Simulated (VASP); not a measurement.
# SnSe: structure and properties in VASP, part 3 of 3

Aim: relax SnSe with PBE, compute its properties on that cell and hold them against experiment. The start is a cell from a database of measured crystal structures.

VASP 6.6.1, plane waves and PAW; the level of theory is named at each step.

So far, gap on the k-mesh (eV): step 2 (relaxing cell and atoms (PBE)) 0.618; step 6 (total and projected DOS (PBE)) 0.622; step 8 (volume scan with PBE, volume scale 0.94) 0.569; step 9 (volume scan with PBE, volume scale 0.96) 0.585; step 17 (optical spectrum (PBE)) 0.622. The relaxed cell has a, b, c = 11.783, 4.210, 4.557 Å (conventional setting).

The database entry behind the starting cell differs from later determinations by our own check (an axis about 0.9 % long against later determinations), so it need not match the best structure at ambient conditions.

## 19. Bands along the symmetry lines (PBE + SOC)

This step: PBE, spin-orbit coupling; plane waves and PAW (Sn_d, Se) (VASP 6.6.1).

The mesh alone shows little of the dispersion and can miss band extrema, so KPOINTS_OPT adds a path through the symmetry points after the self-consistent cycle. Spin-orbit coupling needs spinors and the noncollinear program, where each band holds one electron.

INCAR

```
SYSTEM = SnSe
PREC = Accurate
ENCUT = 400
EDIFF = 1E-06
NELM = 100
ISMEAR = 0
SIGMA = 0.05
LREAL = .FALSE.
ALGO = Normal
GGA = PE
LNONCOLLINEAR = .TRUE.
MAGMOM = 0 0 0 0 0 0 0 0 0 0 0 0 0 0 0 0 0 0 0 0 0 0 0 0
NBANDS = 98
GGA_COMPAT = .FALSE.
LASPH = .TRUE.
LSORBIT = .TRUE.
LORBIT = 11
LWAVE = .FALSE.
LCHARG = .FALSE.
KPAR = 4
```

POSCAR

```
SnSe
1.0
   11.7833702455      0.0000000000      0.0000000000
    0.0000000000      4.2098228074      0.0000000000
    0.0000000000      0.0000000000      4.5574418233
Sn Se
4 4
Direct
    0.1211042411      0.2500000000      0.1143565920
    0.3788957589      0.7500000000      0.6143565920
    0.6211042411      0.2500000000      0.3856434080
    0.8788957589      0.7500000000      0.8856434080
    0.3549099426      0.2500000000      0.0231832768
    0.1450900574      0.7500000000      0.5231832768
    0.8549099426      0.2500000000      0.4768167232
    0.6450900574      0.7500000000      0.9768167232
```

KPOINTS

```
Automatic mesh
0
Gamma
2 5 5
0 0 0
```

KPOINTS_OPT

```
Line mode
12
Line-mode
Reciprocal
  0.00000000   0.00000000   0.00000000 GAMMA
  0.00000000   0.50000000   0.00000000 X

  0.00000000   0.50000000   0.00000000 X
  0.00000000   0.50000000   0.50000000 S

  0.00000000   0.50000000   0.50000000 S
  0.00000000   0.00000000   0.50000000 Y

  0.00000000   0.00000000   0.50000000 Y
  0.00000000   0.00000000   0.00000000 GAMMA

  0.00000000   0.00000000   0.00000000 GAMMA
  0.50000000   0.00000000   0.00000000 Z

  0.50000000   0.00000000   0.00000000 Z
  0.50000000   0.50000000   0.00000000 U

  0.50000000   0.50000000   0.00000000 U
  0.50000000   0.50000000   0.50000000 R

  0.50000000   0.50000000   0.50000000 R
  0.50000000   0.00000000   0.50000000 T

  0.50000000   0.00000000   0.50000000 T
  0.50000000   0.00000000   0.00000000 Z

  0.00000000   0.00000000   0.50000000 Y
  0.50000000   0.00000000   0.50000000 T

  0.50000000   0.50000000   0.00000000 U
  0.00000000   0.50000000   0.00000000 X

  0.00000000   0.50000000   0.50000000 S
  0.50000000   0.50000000   0.50000000 R
```

Potentials, in the order of the species: Sn_d and Se (PBE family, release 64).

Started as:

```console
mpirun -np 4 vasp_ncl
```

Wall time 19 min (4 MPI ranks of AMD EPYC 7R43, shared host); peak memory 3.4 GiB; 75 min of CPU time.

LASPH is switched on together with spin-orbit coupling, so the change from the scalar run holds both.

Numbers from this step:

```yaml
bands: 98
irreducible_k_points: 18
free_energy_toten: -33.13 eV
fermi_energy: 5.000 eV
pressure: 0.01796 GPa
least_gap_on_mesh_and_path: 0.6186 eV
least_direct_gap_on_mesh_and_path: 0.8457 eV
valence_top_at_k: 0, 0, 0.3636
conduction_bottom_at_k: 0, 0.3636, 0
least_direct_gap_at_k: 0, 0.3182, 0
```

On-site spin-orbit energy by atom:

| atom | on-site spin-orbit energy (eV) |
| --- | --- |
| Sn1 | -0.0885 |
| Sn2 | -0.0885 |
| Sn3 | -0.0885 |
| Sn4 | -0.0885 |
| Se5 | -0.0424 |
| Se6 | -0.0424 |
| Se7 | -0.0424 |
| Se8 | -0.0424 |

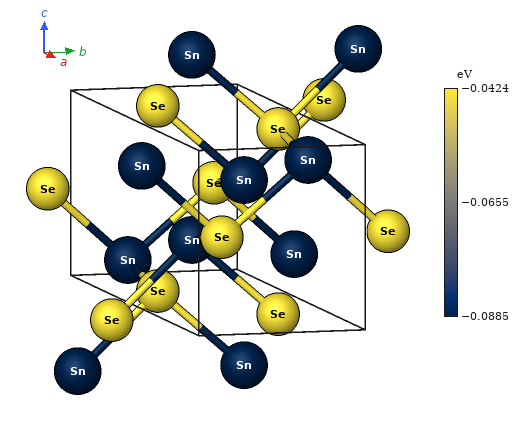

Atoms coloured by on-site spin-orbit energy. Some periodic images of atoms are drawn too.

The electronic bands at the labelled points (eV, zero at the valence-band top; v1 is the highest filled band, c1 the lowest empty one):

| point | v4 | v3 | v2 | v1 | c1 | c2 | c3 | c4 |
| --- | --- | --- | --- | --- | --- | --- | --- | --- |
| Γ | -0.63 | -0.63 | -0.44 | -0.44 | 0.77 | 0.77 | 2.74 | 2.74 |
| X | -0.80 | -0.80 | -0.80 | -0.80 | 1.07 | 1.07 | 1.07 | 1.07 |
| S | -1.29 | -1.29 | -1.29 | -1.29 | 2.58 | 2.58 | 2.58 | 2.58 |
| Y | -0.24 | -0.24 | -0.24 | -0.24 | 1.20 | 1.20 | 1.20 | 1.20 |
| Γ | -0.63 | -0.63 | -0.44 | -0.44 | 0.77 | 0.77 | 2.74 | 2.74 |
| Z | -0.49 | -0.49 | -0.49 | -0.49 | 2.44 | 2.44 | 2.44 | 2.44 |
| U | -0.95 | -0.95 | -0.95 | -0.95 | 1.34 | 1.34 | 1.34 | 1.34 |
| R | -1.42 | -1.42 | -1.42 | -1.42 | 2.47 | 2.47 | 2.47 | 2.47 |
| T | -0.27 | -0.27 | -0.27 | -0.27 | 1.21 | 1.21 | 1.21 | 1.21 |
| Z | -0.49 | -0.49 | -0.49 | -0.49 | 2.44 | 2.44 | 2.44 | 2.44 |
| jump to Y | -0.24 | -0.24 | -0.24 | -0.24 | 1.20 | 1.20 | 1.20 | 1.20 |
| T | -0.27 | -0.27 | -0.27 | -0.27 | 1.21 | 1.21 | 1.21 | 1.21 |
| jump to U | -0.95 | -0.95 | -0.95 | -0.95 | 1.34 | 1.34 | 1.34 | 1.34 |
| X | -0.80 | -0.80 | -0.80 | -0.80 | 1.07 | 1.07 | 1.07 | 1.07 |
| jump to S | -1.29 | -1.29 | -1.29 | -1.29 | 2.58 | 2.58 | 2.58 | 2.58 |
| R | -1.42 | -1.42 | -1.42 | -1.42 | 2.47 | 2.47 | 2.47 | 2.47 |

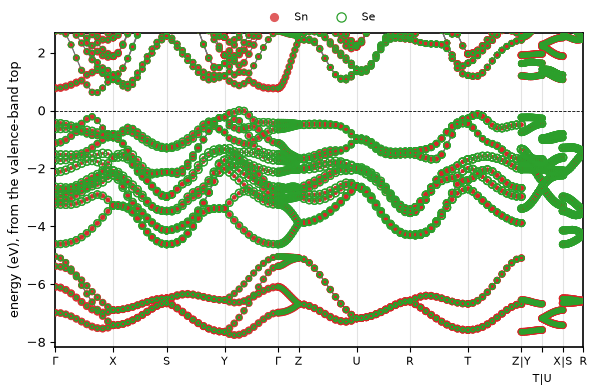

Electronic bands along the path; dots are coloured as in the legend, and their area grows with the weight.

The gap moves by -0.00 eV against PBE, which ran on another mesh.

## 20. Starting orbitals for the hybrid

This step: PBE; plane waves and PAW (Sn_d, Se) (VASP 6.6.1).

A hybrid converges badly from random orbitals, so a cheap semilocal run writes a WAVECAR on the same mesh first.

INCAR

```
SYSTEM = SnSe
PREC = Accurate
ENCUT = 400
EDIFF = 1E-05
NELM = 100
ISMEAR = 0
SIGMA = 0.05
LREAL = .FALSE.
ALGO = Normal
GGA = PE
NBANDS = 49
LORBIT = 11
LWAVE = .TRUE.
LCHARG = .FALSE.
KPAR = 2
NCORE = 2
```

POSCAR is that of step 19.

KPOINTS

```
Automatic mesh
0
Gamma
2 3 3
0 0 0
```

Started as:

```console
mpirun -np 4 vasp_std
```

Elapsed: 20 s, on 4 MPI ranks; peak memory 0.6 GiB.

A gap read on the k-mesh alone can miss the band edges.

This step gave:

```yaml
bands: 49
irreducible_k_points: 8
free_energy_toten: -32.88 eV
fermi_energy: 5.06 eV
pressure: 0.05898 GPa
valence_top_at_k: 0, 0, 0.3333
conduction_bottom_at_k: 0, 0.3333, 0
least_direct_gap_at_k: 0, 0.3333, 0
gap_on_the_k_mesh: 0.6140 eV
least_direct_gap_on_the_k_mesh: 0.8491 eV
```

Force by atom:

| atom | x (eV/Å) | y (eV/Å) | z (eV/Å) | size |
| --- | --- | --- | --- | --- |
| Sn1 | 0.040 | 0.000 | 0.067 | 0.078 |
| Sn2 | -0.040 | 0.000 | 0.067 | 0.078 |
| Sn3 | 0.040 | 0.000 | -0.067 | 0.078 |
| Sn4 | -0.040 | 0.000 | -0.067 | 0.078 |
| Se5 | 0.129 | 0.000 | -0.053 | 0.139 |
| Se6 | -0.129 | 0.000 | -0.053 | 0.139 |
| Se7 | 0.129 | 0.000 | 0.053 | 0.139 |
| Se8 | -0.129 | 0.000 | 0.053 | 0.139 |

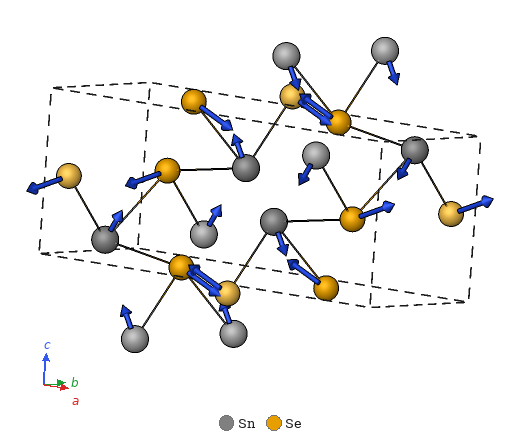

Force as arrows, the longest 0.139 eV/Å. Some periodic images of atoms are drawn too.

## 21. Band structure (HSE06)

This step: HSE06; plane waves and PAW (Sn_d, Se) (VASP 6.6.1).

HSE06 mixes in a quarter of exact exchange at short range, at far higher cost; in semiconductors this cures much of the gap error, while metals seldom gain.

INCAR

```
SYSTEM = SnSe
PREC = Accurate
ENCUT = 400
EDIFF = 1E-06
NELM = 100
ISMEAR = 0
SIGMA = 0.05
LREAL = .FALSE.
ALGO = Normal
LHFCALC = .TRUE.
AEXX = 0.25
GGA = PE
HFSCREEN = 0.2
LASPH = .TRUE.
NBANDS = 49
PRECFOCK = Fast
LORBIT = 11
LWAVE = .FALSE.
LCHARG = .FALSE.
KPAR = 2
```

POSCAR is that of step 20.

KPOINTS is that of step 20.

KPOINTS_OPT: that of step 19 with these lines changed.

```diff
@@ -1,3 +1,3 @@
 Line mode
-12
+6
 Line-mode
```

The WAVECAR or CHGCAR of an earlier step is read.

Started as:

```console
mpirun -np 4 vasp_std
```

It took 53 min on 4 MPI ranks.

The run was cut off at its time limit.

The self-consistent loop had finished, and the limit fell in the path of KPOINTS_OPT; fewer path points or more time would be the way on.

## 22. Summary of results

| Quantity | Value |
| --- | --- |
| relaxed volume | 28.26 Å³/atom |
| relaxed conventional cell a, b, c | 11.783, 4.210, 4.557 Å |
| space group after relaxing, within 0.02 Å | Pnma (No. 62) |
| band gap | 0.622 eV, indirect (least direct gap of that run 0.853 eV) |
| gap among the points of the DOS mesh alone, an upper bound | 0.622 eV |
| highest zone-centre mode | 180 cm⁻¹ |
| bulk modulus from the fit | 46.6 GPa |
| volume from the fit | 28.3 Å³/atom |
| strongest peak of ε2, mean over directions | 2.23 eV |
| ε1 at zero frequency, no local fields, mean | 18.9 |
| shallowest level of the frozen cores | Se5 3d, 47.2 eV deep |
| band gap (PBE + SOC) | 0.619 eV, indirect (least direct gap of that run 0.846 eV) |

What this shows: With PBE, SnSe relaxes to 28.26 Å³/atom in space group Pnma (held by the symmetry of the run), has an indirect gap of 0.622 eV and has a bulk modulus of 46.6 GPa at fixed shape and positions, an upper bound. Against the listed cell the volume lies +5.9 % (a +3.2 %, b +0.5 %, c +2.2 %). Not obtained: band structure (HSE06), because the run hit its time limit. Band structure (PBE): On this path the gap is indirect, 0.64 eV, with the valence top between Y and Γ and the conduction bottom between Γ and X. The least direct gap is 0.88 eV. Vibrations at Γ (PBE): The highest mode in this list at Γ, 180.3 cm⁻¹, has its largest share on Se (63 % of the kinetic energy). Bands along the symmetry lines (PBE + SOC): The path shows an indirect gap of 0.62 eV (valence top between Y and Γ, conduction bottom between Γ and X). The least direct gap is 0.85 eV. The scan held shape and positions, so its modulus is an upper bound, and a miss against the measured one is not the functional's alone. The gaps belong to a cell whose volume lies +5.9 % from the listed one, and gaps move with volume, which bears on their distance from experiment. LASPH was switched on together with spin-orbit coupling, so shifts put down to the coupling hold both changes. Semilocal functionals usually underestimate gaps. Modes at Γ alone can't show that the crystal is stable at other wave vectors, and the LO-TO splitting is not included. The bonds form layers, and without a dispersion term the spacing between them, and what depends on it, is unreliable. No search among competing phases was made, and a listed structure need not be the one stable at ambient conditions. All values are for a static lattice at zero temperature.

Computed beside measured:

```
                 quantity  measured              PBE  PBE, spin-orbit coupling  Birch-Murnaghan fit, PBE
   lattice constant a (Å)    11.501  11.783 (+2.5 %)                         -                         -
   lattice constant b (Å)     4.153   4.210 (+1.4 %)                         -                         -
   lattice constant c (Å)     4.445   4.557 (+2.5 %)                         -                         -
band gap (least gap) (eV)      0.83                -           0.62 (-0.21 eV)                         -
       bulk modulus (GPa)      39.8                -                         -              47 (+17.1 %)
```

Measured values from arxiv:1712.09198 (2017), pmc:9284162 (2022) and arxiv:1608.06763 (2016).

**Verdict.** The lattice constant a is off by +2.5 %: a clear miss. The lattice constant b is off by +1.4 %: fair agreement. The lattice constant c is off by +2.5 %: a clear miss. The band gap is off by -0.21 eV: fair agreement. An optical gap can lie under the band gap by the exciton's binding. Zero-point and thermal motion shift the measured gap. The bulk modulus is off by +17.1 %: a clear miss. The grades are ours: good and fair within 0.7 and 1.5 % for the lattice constant a, 0.7 and 1.5 % for the lattice constant b, 0.8 and 2 % for the lattice constant c and 5 and 12 % for the bulk modulus. Zero-point motion and thermal expansion (measured at up to 300 K) are not in the computed lattice constants and bulk modulus. As a rule both would widen the computed cell, so the excess over experiment is if anything larger than shown.

[Lines on the potential files, build, host, timing and source positions are cut from VASP's logs without a mark.]

[Logs are printed without paths, hosts, clocks, repeated set-up lines and the standing remarks that a program may print on its own settings, such as how far it seeks lower states.]

[Hosts, paths, dates, database ids (printed as entryN), source tags and the programs' standing remarks are cut or masked in the printed files.]

[A measured line is paired with the nearest computed mode of its activity, which favours agreement.]

[In band tables of VASP the shares of atoms and orbitals are scaled to a sum of 1 inside the atoms' spheres.]
